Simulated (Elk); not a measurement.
# Does MnGa4 carry moments in Elk?

Aim: find out whether MnGa4 carries moments when they start parallel, and what they gain.

Main program and level: Elk 11.2.3 (patched build); PBE; all-electron APW+lo, Dirac cores, scalar-relativistic bands.

**Measured values to reproduce.**

For MnGa4, cubic PtHg4 type (annealed stoichiometric polycrystalline sample, 1.5 K), “Antiferromagnetic ground state in the MnGa4 intermetallic compound” (2018, arxiv:1802.03256) gives, by neutron powder diffraction: moment (ordered moment per Mn) 0.8 ± 0.03 μB.

### 1. The starting structure

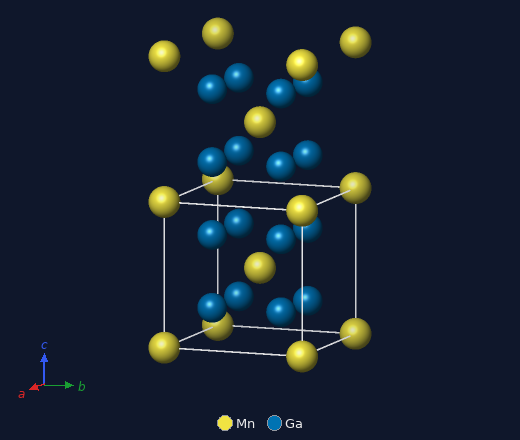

The starting structure, seen slightly off an axis (manganese yellow, gallium blue). 1×1×2 cells are drawn. This picture shows the conventional cell, with its axes. Some periodic images of atoms are drawn too.

The cell comes from a database of computed structures and need not be the stable phase.

### 2. Start 1: ferro +

Parallel moments need no larger cell; this start tests for a ferromagnetic state only.

Moments are seeded by fields in the spheres (the last three columns under atoms), set against the wanted direction and reduced each loop.

Contents of elk.in:

```
tasks
  0

xctype
  20

rgkmax
  7.0

nempty
  12

swidth
  0.001837

reducebf
  0.5

epsengy
  1e-05

maxscl
  100

lmaxi
  3

spinpol
  .true.

sppath
  './'

avec
  -5.23806455170 5.23806455170 5.23806455170
  5.23806455170 -5.23806455170 5.23806455170
  5.23806455170 5.23806455170 -5.23806455170

atoms
  2
  'Mn.in'
  1
  0.0000000000 0.0000000000 0.0000000000   0.000000 0.000000 -0.175000
  'Ga.in'
  4
  0.0000000000 0.0000000000 0.5000000000   0.000000 0.000000 0.000000
  0.0000000000 0.5000000000 0.0000000000   0.000000 0.000000 0.000000
  0.5000000000 0.0000000000 0.0000000000   0.000000 0.000000 0.000000
  0.5000000000 0.5000000000 0.5000000000   0.000000 0.000000 0.000000

ngridk
  8 8 8
```

Started as:

```console
$ OMP_NUM_THREADS=2 elk
```

Numbers of over 12 decimals in the logs are rounded to 6 here.

Output:

```text
Warning(gndstate): core states of species 2 leak from the muffin-tin :   0.1707717737E-02

--- INFO.OUT ---
┌─────────────────────────┐
│ Elk code version 11.2.3 │
└─────────────────────────┘

All units are atomic (Hartree, Bohr, etc.)

┌─────────────────────────────────────────────────┐
│ Ground-state run starting from atomic densities │
└─────────────────────────────────────────────────┘

Lattice vectors :
  -5.238064552       5.238064552       5.238064552
   5.238064552      -5.238064552       5.238064552
   5.238064552       5.238064552      -5.238064552

Reciprocal lattice vectors :
  0.4885160594E-17  0.5997621111      0.5997621111
  0.5997621111      0.4885160594E-17  0.5997621111
  0.5997621111      0.5997621111      0.4885160594E-17

Unit cell volume      :    574.8738183
Brillouin zone volume :   0.4314863637

Muffin-tin inner radius fraction :   0.1000000000E-01

Nuclei treated as point charges

Species : 1 (Mn)
 parameters loaded from : Mn.in
 name : manganese
 nuclear charge    :   -25.00000000
 electronic charge :    25.00000000
 atomic mass :    100145.9370
 muffin-tin radius :    2.243148484
 number of radial points in muffin-tin :    993
 inner part over the whole radius :   0.9996597276E-02
 number on inner part of muffin-tin    :    699
 approximate nuclear radius :   0.7074591925E-04
 number of mesh points to nuclear radius :    331
 atomic positions (lattice), magnetic fields (Cartesian) :
  1 :   0.00000000  0.00000000  0.00000000    0.00000000  0.00000000 -0.17500000

Species : 2 (Ga)
 parameters loaded from : Ga.in
 name : gallium
 nuclear charge    :   -31.00000000
 electronic charge :    31.00000000
 atomic mass :    127097.2539
 muffin-tin radius :    2.243148484
 number of radial points in muffin-tin :    993
 inner part over the whole radius :   0.9993306840E-02
 number on inner part of muffin-tin    :    701
 approximate nuclear radius :   0.7562051033E-04
 number of mesh points to nuclear radius :    340
 atomic positions (lattice), magnetic fields (Cartesian) :
  1 :   0.00000000  0.00000000  0.50000000    0.00000000  0.00000000  0.00000000
  2 :   0.00000000  0.50000000  0.00000000    0.00000000  0.00000000  0.00000000
  3 :   0.50000000  0.00000000  0.00000000    0.00000000  0.00000000  0.00000000
  4 :   0.50000000  0.50000000  0.50000000    0.00000000  0.00000000  0.00000000

Total number of atoms per unit cell :    5
Total muffin-tin volume :    236.3919488
 ratio of muffin-tin to unit cell volume :   0.4112066706

Spin treatment :
 spin-polarised
 global magnetic field (Cartesian) :    0.000000000       0.000000000       0.000000000
 collinear magnetisation in z-direction

Number of Bravais lattice symmetries :   48
Number of crystal symmetries         :   48
Crystal has inversion symmetry
Real symmetric eigensolver will be used

k-point grid :      8     8     8
k-point offset :    0.000000000       0.000000000       0.000000000
k-point set is reduced with full crystal symmetry group
Total number of k-points :       29

Muffin-tin radius times maximum |G+k| :    7.000000000
 using average radius
Maximum |G+k| for APW functions       :    3.120613749
Maximum (1/2)|G+k|²                   :    4.869115084
Maximum |G| for potential and density :    12.00000000
Constant for pseudocharge density :    7
 order of it for each species :   14  14
 order of it for pair densities of each species (exact exchange by exxq0 0: 14) :   10  10
Radial integration step length :    1

G-vector grid sizes :     35    35    35
Number of G-vectors :    16757

Maximum angular momentum used for
 APW functions            :    8
 outer part of muffin-tin :    6
 inner part of muffin-tin :    3

Total nuclear charge    :   -149.0000000
Total core charge       :    82.00000000
Total valence charge    :    67.00000000
Total excess charge     :    0.000000000
Total electronic charge :    149.0000000

Effective Wigner radius, rₛ :   0.9729694796

Number of empty states         :     60
Total number of valence states :    188
Total number of core states    :     82

Third-order local-orbitals added for an l without core states : T
Total number of local-orbitals :     99

Exchange-correlation functional :     20     0     0
 Perdew-Burke-Ernzerhof, Phys. Rev. Lett. 77, 3865 (1996)
 gradient requirement :    1
 generalised gradient approximation (GGA)

Smearing type :    3
 Fermi-Dirac
Smearing width :   0.1837000000E-02
Effective electronic temperature (K) :    580.0787206

Mixing type :    3
 Broyden mixing, J. Phys. A: Math. Gen. 17, L317 (1984)

Kohn-Sham potential initialised from atomic data

┌──────────────────────────────┐
│ Self-consistent loop started │
└──────────────────────────────┘

┌─────────────────┐
│ Loop number : 1 │
└─────────────────┘

Energies :
 Fermi                       :     0.129493
 sum of occupied eigenvalues :     -5144.0942464727
 electron kinetic            :      9108.7079010674
 core electron kinetic       :      8447.3691188832
 Coulomb                     :     -17687.436970047
 Coulomb potential           :     -13761.931768283
 nuclear-nuclear             :     -1268.2960072395
 electron-nuclear            :     -19111.229352885
 Hartree                     :      2692.0883900776
 Madelung                    :     -10806.471085906
 xc potential                :     -490.81240485561
 xc effective B-field        :    -0.26741993142741E-01
 external B-field            :      0.000000
 exchange                    :     -348.94402452951
 correlation                 :     -7.206897
 electron entropic           :    -0.52672262584623E-03
 total energy                :     -8934.8805177180
 (external B-field energy excluded from total)

Density of states at Fermi energy :    47.25804130
 (states/Hartree/unit cell)

Estimated indirect band gap :   0.5994215796E-03
 from k-point 2 to k-point 18
Estimated direct band gap   :   0.8027582814E-02
 at k-point 20

Charges :
 core                        :    82.00000000
 valence                     :    67.00000000
 interstitial                :    6.675076200
 muffin-tins (core leakage)
  species : 1 (Mn)
   atom 1                    :    25.85157510     ( -0.2207845302E-06)
  species : 2 (Ga)
   atom 1                    :    29.11833717     (  0.1790612754E-02)
   atom 2                    :    29.11833717     (  0.1790612754E-02)
   atom 3                    :    29.11833717     (  0.1790612754E-02)
   atom 4                    :    29.11833717     (  0.1790612754E-02)
 total in muffin-tins        :    142.3249238
 total calculated charge     :    148.9924079
 total charge                :    149.0000000
 error                       :   0.7592131924E-02

Moments :
 interstitial                :  -0.2887828342E-01
 muffin-tins
  species : 1 (Mn)
   atom 1                    :    1.106276668
  species : 2 (Ga)
   atom 1                    :  -0.2007513211E-01
   atom 2                    :  -0.2007513211E-01
   atom 3                    :  -0.2007513211E-01
   atom 4                    :  -0.2007513211E-01
 total in muffin-tins        :    1.025976139
 total moment                :   0.9970978558

┌─────────────────┐
│ Loop number : 2 │
└─────────────────┘

Energies :
 Fermi                       :     0.132741
 sum of occupied eigenvalues :     -5143.8407382086
 electron kinetic            :      9108.9556076340
 core electron kinetic       :      8447.9085963406
 Coulomb                     :     -17686.835426158
 Coulomb potential           :     -13763.486125802
 nuclear-nuclear             :     -1268.2960072395
 electron-nuclear            :     -19108.423299905
 Hartree                     :      2689.8838809863
 Madelung                    :     -10805.092363257
 xc potential                :     -489.25040728181
 xc effective B-field        :    -0.28675422719075E-01
 external B-field            :      0.000000
 exchange                    :     -348.82151169853
 correlation                 :     -7.206077
 electron entropic           :    -0.53577057922516E-03
 total energy                :     -8933.9079427826
 (external B-field energy excluded from total)

Density of states at Fermi energy :    47.98963127
 (states/Hartree/unit cell)

Estimated indirect band gap :   0.2596633959E-02
 from k-point 2 to k-point 17
Estimated direct band gap   :   0.6348514306E-02
 at k-point 17

Charges :
 core                        :    82.00000000
 valence                     :    67.00000000
 interstitial                :    6.764244178
 muffin-tins (core leakage)
  species : 1 (Mn)
   atom 1                    :    25.68274919     ( -0.2207842638E-06)
  species : 2 (Ga)
   atom 1                    :    29.13825166     (  0.1788095701E-02)
   atom 2                    :    29.13825166     (  0.1788095701E-02)
   atom 3                    :    29.13825166     (  0.1788095701E-02)
   atom 4                    :    29.13825166     (  0.1788095701E-02)
 total in muffin-tins        :    142.2357558
 total calculated charge     :    148.9924216
 total charge                :    149.0000000
 error                       :   0.7578359465E-02

Moments :
 interstitial                :  -0.4913701131E-01
 muffin-tins
  species : 1 (Mn)
   atom 1                    :    1.152790213
  species : 2 (Ga)
   atom 1                    :  -0.2605462617E-01
   atom 2                    :  -0.2605462617E-01
   atom 3                    :  -0.2605462617E-01
   atom 4                    :  -0.2605462617E-01
 total in muffin-tins        :    1.048571708
 total moment                :   0.9994346965

RMS change in Kohn-Sham potential (target) :    3.107852172     (  0.1000000000E-05)
Absolute change in total energy (target)   :   0.9725749353     (  0.1000000000E-04)

[... loops 3 to 20 left out ...]

┌──────────────────┐
│ Loop number : 21 │
└──────────────────┘

Energies :
 Fermi                       :     0.249547
 sum of occupied eigenvalues :     -5133.5236163376
 electron kinetic            :      9103.9261282276
 core electron kinetic       :      8447.1010598956
 Coulomb                     :     -17683.911878054
 Coulomb potential           :     -13775.738193952
 nuclear-nuclear             :     -1268.2960072395
 electron-nuclear            :     -19089.680303570
 Hartree                     :      2674.0644327559
 Madelung                    :     -10796.042781078
 xc potential                :     -461.69925965167
 xc effective B-field        :    -0.12290985335400E-01
 external B-field            :      0.000000
 exchange                    :     -347.96028218307
 correlation                 :     -7.201280
 electron entropic           :    -0.57261985308357E-03
 total energy                :     -8935.1478848667
 (external B-field energy excluded from total)

Density of states at Fermi energy :    49.81213884
 (states/Hartree/unit cell)

Estimated indirect band gap :   0.1104707214E-02
 from k-point 26 to k-point 3
Estimated direct band gap   :   0.3965004293E-02
 at k-point 3

Charges :
 core                        :    82.00000000
 valence                     :    67.00000000
 interstitial                :    7.624643263
 muffin-tins (core leakage)
  species : 1 (Mn)
   atom 1                    :    23.81375914     ( -0.2207850223E-06)
  species : 2 (Ga)
   atom 1                    :    29.39039940     (  0.1707717745E-02)
   atom 2                    :    29.39039940     (  0.1707717745E-02)
   atom 3                    :    29.39039940     (  0.1707717745E-02)
   atom 4                    :    29.39039940     (  0.1707717745E-02)
 total in muffin-tins        :    141.3753567
 total calculated charge     :    148.9928246
 total charge                :    149.0000000
 error                       :   0.7175446907E-02

Moments :
 interstitial                :   0.1962945138E-01
 muffin-tins
  species : 1 (Mn)
   atom 1                    :   0.6904766708
  species : 2 (Ga)
   atom 1                    :  -0.1040625167E-01
   atom 2                    :  -0.1040625167E-01
   atom 3                    :  -0.1040625167E-01
   atom 4                    :  -0.1040625167E-01
 total in muffin-tins        :   0.6488516642
 total moment                :   0.6684811155

RMS change in Kohn-Sham potential (target) :   0.1077564466E-06 (  0.1000000000E-05)
Absolute change in total energy (target)   :   0.6917469364E-05 (  0.1000000000E-04)

Convergence targets achieved

┌──────────────────┐
│ Loop number : 22 │
└──────────────────┘

Energies :
 Fermi                       :     0.249547
 sum of occupied eigenvalues :     -5133.5236136421
 electron kinetic            :      9103.9261242345
 core electron kinetic       :      8447.1010610169
 Coulomb                     :     -17683.911871983
 Coulomb potential           :     -13775.738197071
 nuclear-nuclear             :     -1268.2960072395
 electron-nuclear            :     -19089.680288169
 Hartree                     :      2674.0644234250
 Madelung                    :     -10796.042773448
 xc potential                :     -461.69924983992
 xc effective B-field        :    -0.12291023625196E-01
 external B-field            :      0.000000
 exchange                    :     -347.96028167745
 correlation                 :     -7.201280
 electron entropic           :    -0.57261939097630E-03
 total energy                :     -8935.1478822757
 (external B-field energy excluded from total)

Density of states at Fermi energy :    49.81208758
 (states/Hartree/unit cell)

Estimated indirect band gap :   0.1104618966E-02
 from k-point 26 to k-point 3
Estimated direct band gap   :   0.3964946134E-02
 at k-point 3

Charges :
 core                        :    82.00000000
 valence                     :    67.00000000
 interstitial                :    7.624643567
 muffin-tins (core leakage)
  species : 1 (Mn)
   atom 1                    :    23.81375850     ( -0.2207844076E-06)
  species : 2 (Ga)
   atom 1                    :    29.39039948     (  0.1707717737E-02)
   atom 2                    :    29.39039948     (  0.1707717737E-02)
   atom 3                    :    29.39039948     (  0.1707717737E-02)
   atom 4                    :    29.39039948     (  0.1707717737E-02)
 total in muffin-tins        :    141.3753564
 total calculated charge     :    148.9928246
 total charge                :    149.0000000
 error                       :   0.7175446794E-02

Moments :
 interstitial                :   0.1962898045E-01
 muffin-tins
  species : 1 (Mn)
   atom 1                    :   0.6904789845
  species : 2 (Ga)
   atom 1                    :  -0.1040661984E-01
   atom 2                    :  -0.1040661984E-01
   atom 3                    :  -0.1040661984E-01
   atom 4                    :  -0.1040661984E-01
 total in muffin-tins        :   0.6488525051
 total moment                :   0.6684814856

┌──────────────────────────────┐
│ Self-consistent loop stopped │
└──────────────────────────────┘

Warning : core states of species 2 leak from the muffin-tin :   0.1707717737E-02

Wrote STATE.OUT
```

It took 22 min on 2 threads of Intel Xeon Platinum 8375C at 2.90GHz (Ice Lake), shared host; peak memory 0.28 GiB.

Spin moment in the muffin-tin sphere by atom:

```
atom  spin moment in the muffin-tin sphere (μB)
 Mn1                                      0.690
 Ga2                                     -0.010
 Ga3                                     -0.010
 Ga4                                     -0.010
 Ga5                                     -0.010
```

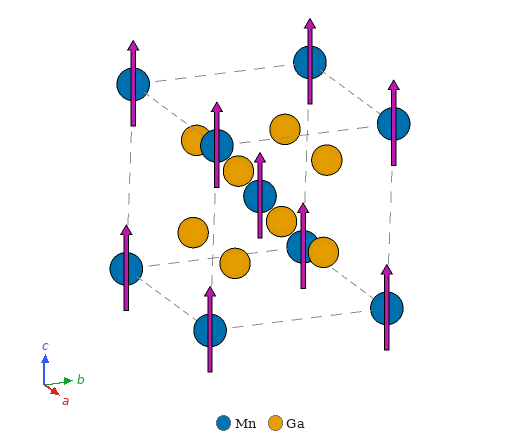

Spin moment in the muffin-tin sphere as arrows, the longest 0.690 μB. Up and down stand for the sign. Arrows give size and sign along the axis of quantisation, drawn up and down the page. Some periodic images of atoms are drawn too.

This step gave:

| Property | Result |
| --- | --- |
| density of states at the Fermi level | 1.831 states/eV/cell |
| moment between the spheres | 0.01963 μB |
| magnetization | 0.6685 μB |
| final state | ferromagnetic |

After 22 cycles the largest moment stands at 0.690 μB.

(Continued in part 2 of 2.)

[Logs and program files are shortened in this print: banners, set-up blocks, solver, clock and traceback lines can be left out without a mark of their own.]

[Logs are printed without paths, hosts, clocks, repeated set-up lines and the standing remarks that a program may print on its own settings, such as how far it seeks lower states.]

[Hosts, paths, dates, database ids (printed as entryN), source tags and the programs' standing remarks are cut or masked in the printed files.]

[Where a cell is said to come from a database of computed structures, the database is the Materials Project.]
